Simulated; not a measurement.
The system is EuZn2P2, space group P-3m1.

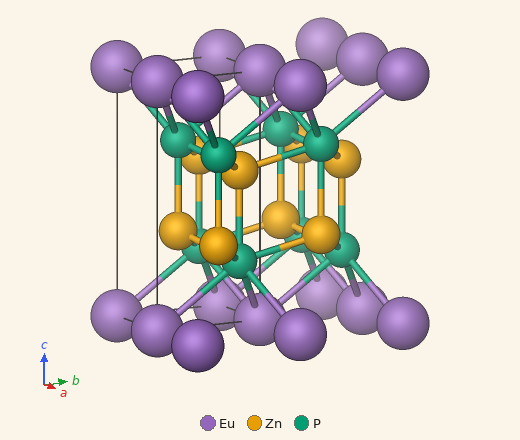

The structure (europium purple, zinc orange, phosphorus teal). Bonds to atoms that aren't drawn are left out. 2×2×1 cells are drawn. Some periodic images of atoms are drawn too.

Symmetry: P-3m1, No. 164, trigonal system. The conventional cell has a = 4.064 Å, b = 4.064 Å, c = 6.911 Å, α = 90.00°, β = 90.00°, γ = 120.00°. Nearest to Eu lie 6 P at 3.00 Å. Nearest to Zn lie 4 P at 2.44 to 2.51 Å. Nearest to P lie 4 Zn at 2.44 to 2.51 Å and 3 Eu at 3.00 Å. Farther neighbours are not listed.

```
Eu Zn P
1.0
     4.06419    0.00000    0.00000
    -2.03209    3.51969    0.00000
     0.00000    0.00000    6.91073
Eu Zn P
1 2 2
Direct
  0.00000 0.00000 0.00000
  0.66667 0.33333 0.36594
  0.33333 0.66667 0.63406
  0.66667 0.33333 0.72977
  0.33333 0.66667 0.27023
```

Computed with an electronic-structure code: LDA with U = 6 eV on Eu f; plane-wave spin-polarised DFT, collinear, default PAW files, self-consistent single point. Settings: cutoff 420 eV, 12×12×6 k-mesh, Fermi-Dirac occupations, smearing width 0.1 eV, search for lower states off, initial order ferro +, supercell matrix ([1, 0, 0], [0, 1, 0], [0, 0, 1]), start orbitals atoms, PAW set soft 2, starting moments 7 0 0 0 0 μB. The run is spin-polarised. Functional: LDA with U = 6 eV on Eu f. The cell is a computed entry of a database, at its computed volume; whether it is the phase that this substance takes at low temperature was not checked, so the results belong to this structure alone. The program's own search for lower states was off in the run that this rests on. The 4f shell is half filled, so it carries no orbital moment to first order.

Q: What does the calculation give for the site moment?

By Hund's rule a half-filled 4f shell holds seven parallel spins, so Eu carries about 7 μB. The site moments add up to 6.80 μB, near the cell's 7.00 μB; the rest lies between the atoms. Symmetry leaves 3 kinds of site among the 5 atoms, and equivalent atoms carry values of equal size. Of the site moment by atom, the largest in size is 6.86 μB, on Eu1.

Site moment by atom:

```csv
atom,site moment (μB)
Eu1,6.86
Zn2,0.00
Zn3,0.00
P4,-0.02
P5,-0.02
```

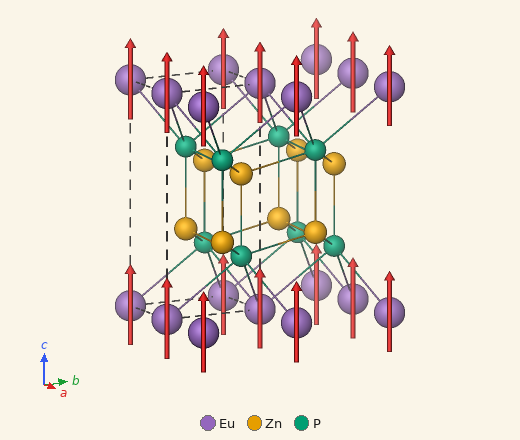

Site moment as arrows, the longest 6.86 μB. Up and down stand for the sign. Arrows give size and sign along the axis of quantisation, drawn up and down the page.

Run time: 19 s on 4 threads of Arm Neoverse V1, shared host (SCF, LDA+U, spin-polarised, EuZn2P2, 5 atoms, k-mesh 12×12×6, cutoff 420 eV).

[Logs and program files are shortened in this print: banners, set-up blocks, solver, clock and traceback lines can be left out without a mark of their own.]

[Logs are printed without paths, hosts, clocks, repeated set-up lines and the standing remarks that a program may print on its own settings, such as how far it seeks lower states.]

[Hosts, paths, dates, database ids (printed as entryN), source tags and the programs' standing remarks are cut or masked in the printed files.]

[Where a cell is said to come from a database of computed structures, the database is the Materials Project.]
